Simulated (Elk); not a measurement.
# Which kernel shows the exciton? All-electron spectra of CdS (Hawleyite)

Can a cheap TDDFT kernel stand in for the Bethe-Salpeter equation in CdS (Hawleyite)?

Main program and level: Elk 11.2.3 (patched build); PBE with a scissors shift, linear response and BSE, all-electron APW+lo.

**1. Starting point**

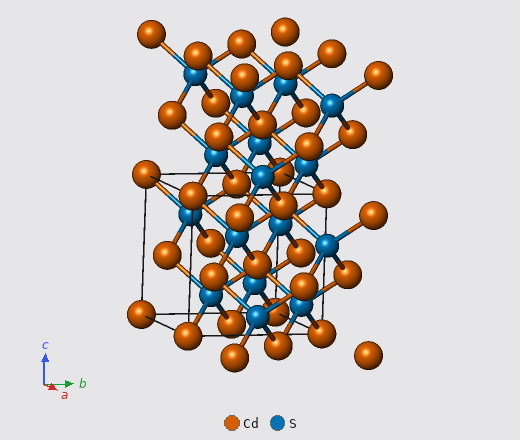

The cell as given, slightly off an axis (cadmium orange, sulfur blue). 2×1×2 cells are drawn. This picture shows the conventional cell, with its axes. Bonds to atoms that aren't drawn are left out. Some periodic images of atoms are drawn too.

The cell and positions come from the Crystallography Open Database and are kept as given unless a step says otherwise.

**2. Ground state**

File elk.in:

```
tasks
  0

xctype
  20

rgkmax
  8.5

gmaxvr
  18.0

lmaxapw
  10

lmaxo
  8

nxlo
  2

lorbcnd
  .true.

autolinengy
  .true.

tshift
  .false.

ngridk
  6 6 6

swidth
  0.0005

maxscl
  80

sppath
  './'

avec
  -0.0000000000 5.5113862425 5.5113862425
  5.5113862425 -0.0000000000 5.5113862425
  5.5113862425 5.5113862425 -0.0000000000

atoms
  2
  'Cd.in'
  1
  0.0000000000 0.0000000000 0.0000000000
  'S.in'
  1
  0.2500000000 0.2500000000 0.2500000000
```

Launch:

```bash
> OMP_NUM_THREADS=8 elk > log
```

Numbers of over 12 decimals in the logs are rounded to 6 here.

Output:

```text
┌─────────────────────────┐
│ Elk code version 11.2.3 │
└─────────────────────────┘

All units are atomic (Hartree, Bohr, etc.)

┌─────────────────────────────────────────────────┐
│ Ground-state run starting from atomic densities │
└─────────────────────────────────────────────────┘

Lattice vectors :
  -0.000000000       5.511386243       5.511386243
   5.511386243      -0.000000000       5.511386243
   5.511386243       5.511386243      -0.000000000

Reciprocal lattice vectors :
 -0.5700185970      0.5700185970      0.5700185970
  0.5700185970     -0.5700185970      0.5700185970
  0.5700185970      0.5700185970     -0.5700185970

Unit cell volume      :    334.8208843
Brillouin zone volume :   0.7408445084

Muffin-tin inner radius fraction :   0.1000000000E-01

Nuclei treated as point charges

Species : 1 (Cd)
 parameters loaded from : Cd.in
 name : cadmium
 nuclear charge    :   -48.00000000
 electronic charge :    48.00000000
 atomic mass :    204912.7176
 muffin-tin radius :    2.558291935
 number of radial points in muffin-tin :   1193
 inner part over the whole radius :   0.9885644014E-02
 number on inner part of muffin-tin    :    849
 approximate nuclear radius :   0.8708852602E-04
 number of mesh points to nuclear radius :    426
 atomic positions (lattice), magnetic fields (Cartesian) :
  1 :   0.00000000  0.00000000  0.00000000    0.00000000  0.00000000  0.00000000

Species : 2 (S)
 parameters loaded from : S.in
 name : sulphur
 nuclear charge    :   -16.00000000
 electronic charge :    16.00000000
 atomic mass :    58450.91931
 muffin-tin radius :    2.164708561
 number of radial points in muffin-tin :    793
 inner part over the whole radius :   0.9938940914E-02
 number on inner part of muffin-tin    :    554
 approximate nuclear radius :   0.6195814986E-04
 number of mesh points to nuclear radius :    251
 atomic positions (lattice), magnetic fields (Cartesian) :
  1 :   0.25000000  0.25000000  0.25000000    0.00000000  0.00000000  0.00000000

Total number of atoms per unit cell :    2
Total muffin-tin volume :    112.6256821
 ratio of muffin-tin to unit cell volume :   0.3363759173

Spin treatment :
 spin-unpolarised

Number of Bravais lattice symmetries :   48
Number of crystal symmetries         :   24
Crystal has no inversion symmetry
Complex Hermitian eigensolver will be used

k-point grid :      6     6     6
k-point offset :    0.000000000       0.000000000       0.000000000
k-point set is reduced with full crystal symmetry group
Total number of k-points :       22

Muffin-tin radius times maximum |G+k| :    8.500000000
 using average radius
Maximum |G+k| for APW functions       :    3.599406778
Maximum (1/2)|G+k|²                   :    6.477864578
Maximum |G| for potential and density :    18.00000000
Constant for pseudocharge density :   12
 order of it for each species :   19  19
[...]
sum of occupied eigenvalues :     -3592.1381186999
 electron kinetic            :      6267.5344959533
 core electron kinetic       :      6069.7662729783
 Coulomb                     :     -12082.784410813
 Coulomb potential           :     -9621.5063097996
 nuclear-nuclear             :     -588.28305570748
 electron-nuclear            :     -13378.807185659
 Hartree                     :      1884.3058305533
 Madelung                    :     -7272.0312559132
 xc potential                :     -238.16630485362
 exchange                    :     -177.22957591058
 correlation                 :     -3.198663
 electron entropic           :    -0.10207179780318E-11
 total energy                :     -5995.6781533425

Difference between fixed linearisation and Fermi energies (dlefe) :  -0.1666613610

Density of states at Fermi energy :   0.1998754146E-06
 (states/Hartree/unit cell)

Estimated indirect band gap :   0.6821316660E-01
 from k-point 1 to k-point 1
Estimated direct band gap   :   0.6821316660E-01
 at k-point 1

Charges :
 core                        :    40.00000000
 valence                     :    24.00000000
 interstitial                :    2.885627659
 muffin-tins (core leakage)
  species : 1 (Cd)
   atom 1                    :    46.39725030     (  0.3169479211E-03)
  species : 2 (S)
   atom 1                    :    14.71712204     (  0.8689612370E-04)
 total in muffin-tins        :    61.11437234
 total calculated charge     :    63.99975510
 total charge                :    64.00000000
 error                       :   0.2448977194E-03

[... loops left out ...]

┌──────────────────┐
│ Loop number : 16 │
└──────────────────┘

Energies :
 Fermi                       :     0.120449
 sum of occupied eigenvalues :     -3585.7568299926
 electron kinetic            :      6268.1857771678
 core electron kinetic       :      6069.1614240529
 Coulomb                     :     -12083.020943182
 Coulomb potential           :     -9618.8432418102
 nuclear-nuclear             :     -588.28305570748
 electron-nuclear            :     -13381.750840429
 Hartree                     :      1887.0129529543
 Madelung                    :     -7273.5993222773
 xc potential                :     -235.09936535025
 exchange                    :     -177.23111896034
 correlation                 :     -3.201759
 electron entropic           :    -0.10215196323480E-11
 total energy                :     -5995.2680437168

Difference between fixed linearisation and Fermi energies (dlefe) :  -0.2094267292

Density of states at Fermi energy :   0.1998768931E-06
 (states/Hartree/unit cell)

Estimated indirect band gap :   0.4198969526E-01
 from k-point 1 to k-point 1
Estimated direct band gap   :   0.4198969526E-01
 at k-point 1

Charges :
 core                        :    40.00000000
 valence                     :    24.00000000
 interstitial                :    2.962564461
 muffin-tins (core leakage)
  species : 1 (Cd)
   atom 1                    :    46.59389587     (  0.3057576214E-03)
  species : 2 (S)
   atom 1                    :    14.44353967     (  0.8875496009E-04)
 total in muffin-tins        :    61.03743554
 total calculated charge     :    63.99975531
 total charge                :    64.00000000
 error                       :   0.2446902765E-03

┌──────────────────────────────┐
│ Self-consistent loop stopped │
└──────────────────────────────┘

Warning : core states of species 1 leak from the muffin-tin :   0.3057576214E-03

Wrote STATE.OUT
```

Run time: 11 s. Hardware: 8 threads of Arm Neoverse V2, shared host; peak memory 0.23 GiB.

Gap 1.14 eV, least direct gap 1.14 eV on this mesh.

**3. TB09 potential**

The TB09 potential is fitted to give wider gaps than a GGA at the cost of a density functional; the difference of the two least direct gaps sets the scissors shift.

Changes to elk.in since step 2:

```diff
@@ -4,3 +4,3 @@
 xctype
-  20
+  100 208 12
 
@@ -18,9 +18,3 @@
 
-nxlo
-  2
-
 lorbcnd
-  .true.
-
-autolinengy
   .true.
@@ -37,3 +31,12 @@
 maxscl
-  80
+  35
+
+mixtype
+  3
+
+epspot
+  1.e-5
+
+epsengy
+  1.0
```

Launch:

```bash
> OMP_NUM_THREADS=8 elk > log
```

Output:

```text
┌─────────────────────────┐
│ Elk code version 11.2.3 │
└─────────────────────────┘

All units are atomic (Hartree, Bohr, etc.)

┌─────────────────────────────────────────────────┐
│ Ground-state run starting from atomic densities │
└─────────────────────────────────────────────────┘

Lattice vectors :
  -0.000000000       5.511386243       5.511386243
   5.511386243      -0.000000000       5.511386243
   5.511386243       5.511386243      -0.000000000

Reciprocal lattice vectors :
 -0.5700185970      0.5700185970      0.5700185970
[...]
muffin-tins (core leakage)
  species : 1 (Cd)
   atom 1                    :    46.52321477     (  0.2832104799E-03)
  species : 2 (S)
   atom 1                    :    14.59287967     (  0.8238507109E-04)
 total in muffin-tins        :    61.11609445
 total calculated charge     :    63.99982244
 total charge                :    64.00000000
 error                       :   0.1775610535E-03

Tran-Blaha '09 constant c :    1.291100816

┌──────────────────────────────┐
│ Self-consistent loop stopped │
└──────────────────────────────┘

Warning : core states of species 1 leak from the muffin-tin :   0.2832104799E-03

Wrote STATE.OUT
[key lines of the parts left out:]
total energy                :     -5814.4632081711
```

Run time: 41 s. Hardware: 8 threads; peak memory 0.28 GiB.

Gap 2.69 eV, least direct gap 2.69 eV on this mesh. The potential's own target was not met, but the gap had settled. The shift taken is 1.545 eV.

**4. Shifted mesh for spectra**

Spectra converge faster on a mesh shifted off the symmetry points, so the states are solved again there.

Changes to elk.in since step 3:

```diff
@@ -4,3 +4,3 @@
 xctype
-  100 208 12
+  20
 
@@ -18,3 +18,9 @@
 
+nxlo
+  2
+
 lorbcnd
+  .true.
+
+autolinengy
   .true.
@@ -25,3 +31,3 @@
 ngridk
-  6 6 6
+  4 4 4
 
@@ -31,12 +37,9 @@
 maxscl
-  35
+  80
 
-mixtype
-  3
+vkloff
+  0.05 0.15 0.25
 
-epspot
-  1.e-5
-
-epsengy
-  1.0
+nempty
+  10
```

Launch:

```bash
> OMP_NUM_THREADS=8 elk > log
```

Output:

```text
┌─────────────────────────┐
│ Elk code version 11.2.3 │
└─────────────────────────┘

All units are atomic (Hartree, Bohr, etc.)

┌─────────────────────────────────────────────────┐
│ Ground-state run starting from atomic densities │
└─────────────────────────────────────────────────┘

Lattice vectors :
  -0.000000000       5.511386243       5.511386243
   5.511386243      -0.000000000       5.511386243
   5.511386243       5.511386243      -0.000000000

Reciprocal lattice vectors :
 -0.5700185970      0.5700185970      0.5700185970
[...]
interstitial                :    2.961059778
 muffin-tins (core leakage)
  species : 1 (Cd)
   atom 1                    :    46.59323110     (  0.3057609400E-03)
  species : 2 (S)
   atom 1                    :    14.44570912     (  0.8878312592E-04)
 total in muffin-tins        :    61.03894022
 total calculated charge     :    63.99975865
 total charge                :    64.00000000
 error                       :   0.2413475424E-03

┌──────────────────────────────┐
│ Self-consistent loop stopped │
└──────────────────────────────┘

Warning : core states of species 1 leak from the muffin-tin :   0.3057609400E-03

Wrote STATE.OUT
[key lines of the parts left out:]
total energy                :     -5995.2674608573
```

Run time: 24 s. Hardware: 8 threads; peak memory 0.25 GiB; 2.6 min of CPU time.

Gap 1.43 eV, least direct gap 1.43 eV on this mesh.

**5. Independent particles**

The simplest spectrum: a sum over transitions, no local fields.

Changes to elk.in since step 4:

```diff
@@ -1,3 +1,4 @@
 tasks
-  0
+  120
+  121
 
@@ -33,8 +34,2 @@
 
-swidth
-  0.0005
-
-maxscl
-  80
-
 vkloff
@@ -44,2 +39,20 @@
   10
+
+swidth
+  0.00551
+
+scissor
+  0.05678
+
+gmaxrf
+  2.5
+
+wplot
+  233 100 0
+  0.0 0.4295
+
+optcomp
+  1 1
+  2 2
+  3 3
```

Launch:

```bash
> OMP_NUM_THREADS=8 elk > log
```

Output:

```text
┌─────────────────────────────────┐
│ Elk code version 11.2.3 started │
└─────────────────────────────────┘

Info(readinput): the functional depends on the density's gradient
 muffin-tin radial points multiplied by    2.00000
 (not where nrmtscf is given)

┌────────────────────┐
│ Current task : 120 │
└────────────────────┘
Info(checkmt): changed muffin-tin radius of species 1 (Cd) from   2.6000 to   2.5583
Info(checkmt): changed muffin-tin radius of species 2 (S) from   2.2000 to   2.1647

Info(genpmat): 1 of 64 k-points
Info(genpmat): 2 of 64 k-points
[... further progress lines ...]

Info(writepmat):
 momentum matrix elements written to file PMAT.OUT

┌────────────────────┐
│ Current task : 121 │
└────────────────────┘
Info(dielectric): 1 of 64 k-points
Info(dielectric): 5 of 64 k-points
[... further progress lines ...]

Info(dielectric):
 dielectric tensor written to EPSILON_ij.OUT
 optical conductivity written to SIGMA_ij.OUT
 for components
  i = 1, j = 1
  i = 2, j = 2
  i = 3, j = 3

┌──────────────────┐
│ Elk code stopped │
└──────────────────┘
```

Elapsed: 1.4 s, on 8 threads; peak memory 0.16 GiB.

ε(0) = 5.76, tallest peak 12.8 at 7.22 eV.

**6. RPA with local fields**

Local fields come in through the Hartree kernel.

Changes to elk.in since step 5:

```diff
@@ -1,4 +1,3 @@
 tasks
-  120
-  121
+  320
 
@@ -47,3 +46,3 @@
 gmaxrf
-  2.5
+  1.5
 
@@ -57,2 +56,5 @@
   3 3
+
+fxctype
+  1
```

Launch:

```bash
> OMP_NUM_THREADS=8 elk > log
```

Output:

```text
┌─────────────────────────────────┐
│ Elk code version 11.2.3 started │
└─────────────────────────────────┘

Info(readinput): the functional depends on the density's gradient
 muffin-tin radial points multiplied by    2.00000
 (not where nrmtscf is given)

┌────────────────────┐
│ Current task : 320 │
└────────────────────┘
Info(checkmt): changed muffin-tin radius of species 1 (Cd) from   2.6000 to   2.5583
Info(checkmt): changed muffin-tin radius of species 2 (S) from   2.2000 to   2.1647
Info(tddftlr): 1 of 64 k-points
Info(tddftlr): 2 of 64 k-points
[... further progress lines ...]

Info(tddftlr):
 Dielectric tensor written to EPSILON_TDDFT_ij.OUT
 Inverse written to EPSINV_TDDFT_ij.OUT
 Macroscopic part written to EPSM_TDDFT_ij.OUT
 for components
  i = 1, j = 1
  i = 2, j = 2
  i = 3, j = 3

 Faraday angle parameters Δδ and Δβ written to FARADAY.OUT
 MOKE Kerr angle written to KERR_TDDFT.OUT
 Magnetic linear dichroism (MLD) spectrum written to MLD.OUT

 Note that the q-vector is zero and therefore the head of the
 tensor is a 3 × 3 matrix and the wings are 3 × ngrf matrices

┌──────────────────┐
│ Elk code stopped │
└──────────────────┘
```

Wall time 2.7 s (8 threads); peak memory 0.17 GiB; 16 s of CPU time.

ε(0) = 5.33, tallest peak 9.95 at 7.22 eV.

**7. Bootstrap kernel**

The bootstrap kernel is long-ranged and tied to the screening, and can bind an exciton.

Changes to elk.in since step 6:

```diff
@@ -58,3 +58,3 @@
 fxctype
-  1
+  210
```

Launch:

```bash
> OMP_NUM_THREADS=8 elk > log
```

Output:

```text
┌─────────────────────────────────┐
│ Elk code version 11.2.3 started │
└─────────────────────────────────┘

Info(readinput): the functional depends on the density's gradient
 muffin-tin radial points multiplied by    2.00000
 (not where nrmtscf is given)

┌────────────────────┐
│ Current task : 320 │
└────────────────────┘
Info(checkmt): changed muffin-tin radius of species 1 (Cd) from   2.6000 to   2.5583
Info(checkmt): changed muffin-tin radius of species 2 (S) from   2.2000 to   2.1647
Info(tddftlr): 1 of 64 k-points
Info(tddftlr): 5 of 64 k-points
[... further progress lines ...]
Info(tddftlr): done 10 bootstrap iterations
 head of matrix v⁻¹⸍² f_xc v⁻¹⸍² :   0.1466313553
  multiplied by -4π gives α :   -1.842623955

Info(tddftlr):
 Dielectric tensor written to EPSILON_TDDFT_ij.OUT
 Inverse written to EPSINV_TDDFT_ij.OUT
 Macroscopic part written to EPSM_TDDFT_ij.OUT
 for components
  i = 1, j = 1
  i = 2, j = 2
  i = 3, j = 3

 Faraday angle parameters Δδ and Δβ written to FARADAY.OUT
 MOKE Kerr angle written to KERR_TDDFT.OUT
 Magnetic linear dichroism (MLD) spectrum written to MLD.OUT

 Note that the q-vector is zero and therefore the head of the
 tensor is a 3 × 3 matrix and the wings are 3 × ngrf matrices

┌──────────────────┐
│ Elk code stopped │
└──────────────────┘
```

It took 2.6 s on 8 threads; peak memory 0.17 GiB.

ε(0) = 6.03, tallest peak 9.95 at 7.17 eV.

**8. Adiabatic LDA kernel**

A local kernel lacks the 1/q² term that binds excitons in a solid.

Changes to elk.in since step 7:

```diff
@@ -58,3 +58,3 @@
 fxctype
-  210
+  3
```

Launch:

```bash
> OMP_NUM_THREADS=8 elk > log
```

Output:

```text
┌─────────────────────────────────┐
│ Elk code version 11.2.3 started │
└─────────────────────────────────┘

Info(readinput): the functional depends on the density's gradient
 muffin-tin radial points multiplied by    2.00000
 (not where nrmtscf is given)

┌────────────────────┐
│ Current task : 320 │
└────────────────────┘
Info(checkmt): changed muffin-tin radius of species 1 (Cd) from   2.6000 to   2.5583
Info(checkmt): changed muffin-tin radius of species 2 (S) from   2.2000 to   2.1647
Info(tddftlr): 1 of 64 k-points
Info(tddftlr): 5 of 64 k-points
[... further progress lines ...]

Info(tddftlr):
 Dielectric tensor written to EPSILON_TDDFT_ij.OUT
 Inverse written to EPSINV_TDDFT_ij.OUT
 Macroscopic part written to EPSM_TDDFT_ij.OUT
 for components
  i = 1, j = 1
  i = 2, j = 2
  i = 3, j = 3

 Faraday angle parameters Δδ and Δβ written to FARADAY.OUT
 MOKE Kerr angle written to KERR_TDDFT.OUT
 Magnetic linear dichroism (MLD) spectrum written to MLD.OUT

 Note that the q-vector is zero and therefore the head of the
 tensor is a 3 × 3 matrix and the wings are 3 × ngrf matrices

┌──────────────────┐
│ Elk code stopped │
└──────────────────┘
```

Wall time 4.2 s (8 threads); peak memory 0.17 GiB; 18 s of CPU time.

ε(0) = 5.46, tallest peak 10.5 at 7.22 eV.

**9. Inverse dielectric matrix**

The static inverse dielectric matrix screens the electron-hole attraction in the next steps.

Changes to elk.in since step 8:

```diff
@@ -1,3 +1,3 @@
 tasks
-  320
+  180
 
@@ -46,3 +46,3 @@
 gmaxrf
-  1.5
+  2.5
 
@@ -56,5 +56,2 @@
   3 3
-
-fxctype
-  3
```

Launch:

```bash
> OMP_NUM_THREADS=8 elk > log
```

Output:

```text
┌─────────────────────────────────┐
│ Elk code version 11.2.3 started │
└─────────────────────────────────┘

Info(readinput): the functional depends on the density's gradient
 muffin-tin radial points multiplied by    2.00000
 (not where nrmtscf is given)

┌────────────────────┐
│ Current task : 180 │
└────────────────────┘
Info(checkmt): changed muffin-tin radius of species 1 (Cd) from   2.6000 to   2.5583
Info(checkmt): changed muffin-tin radius of species 2 (S) from   2.2000 to   2.1647

Info(epsinv): 1 of 10 q-points
Info(epsinv): 2 of 10 q-points
[... further progress lines ...]

Info(writeepsinv):
 inverse RPA dielectric function, ϵ⁻¹(G,G',q,w), written to EPSINV.OUT

┌──────────────────┐
│ Elk code stopped │
└──────────────────┘
```

It took 42 s on 8 threads; peak memory 0.18 GiB; 5.1 min of CPU time.

[end of part 1 of 2]

[Paths, hosts, dates, memory and timing lines, banners, echoed tables and standing remarks are left out of the program output.]

[Logs are printed without paths, hosts, clocks, repeated set-up lines and the standing remarks that a program may print on its own settings, such as how far it seeks lower states.]

[Runs of the session that timed out or met a known fault of the program may be left out.]

[Hosts, paths, dates, database ids (printed as entryN), source tags and the programs' standing remarks are cut or masked in the printed files.]
